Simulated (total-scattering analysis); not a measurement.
# Amorphous ZnSe: partial g(r) and coordination numbers

900 atoms of amorphous ZnSe at 300 K were simulated by classical molecular dynamics, Stillinger-Weber II-VI potential (Zhou et al., Phys. Rev. B 88, 085309 (2013)). The density is 4.91 g/cm³. All curves are averages over 8.0 ps. How it was made: 900 atoms placed at random at 5.1 g/cm³, melted at 2600 K for 8 ps, cooled at 200 K/ps. So fast a quench leaves no time for crystals.

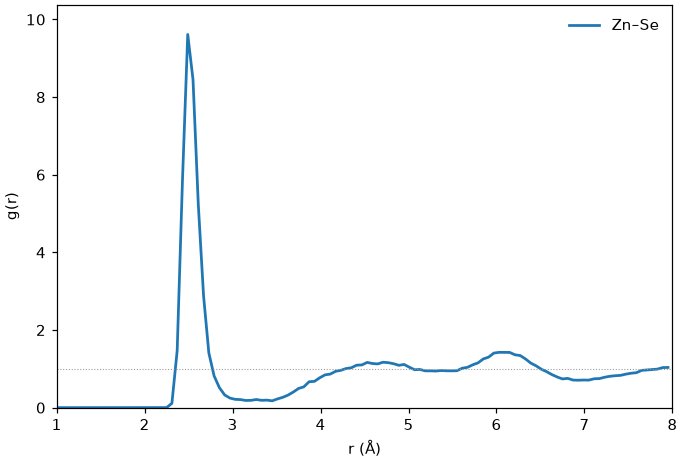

The Zn–Se curve has its first peak at 2.51 Å and its first minimum at 3.40 Å. Counting up to there gives 3.91 Se atoms around each Zn. g(r) doesn't fall to zero there (it stays at 0.19), so the count depends somewhat on where the shell is taken to end. At larger r the curves settle towards 1, since the order is only local. Se–Se and Zn–Zn are left out.

The run (LAMMPS, dynamics of 33700 steps in all, ZnSe, 900 atoms) took 65 s on 1 thread of Arm Neoverse V2, shared host.
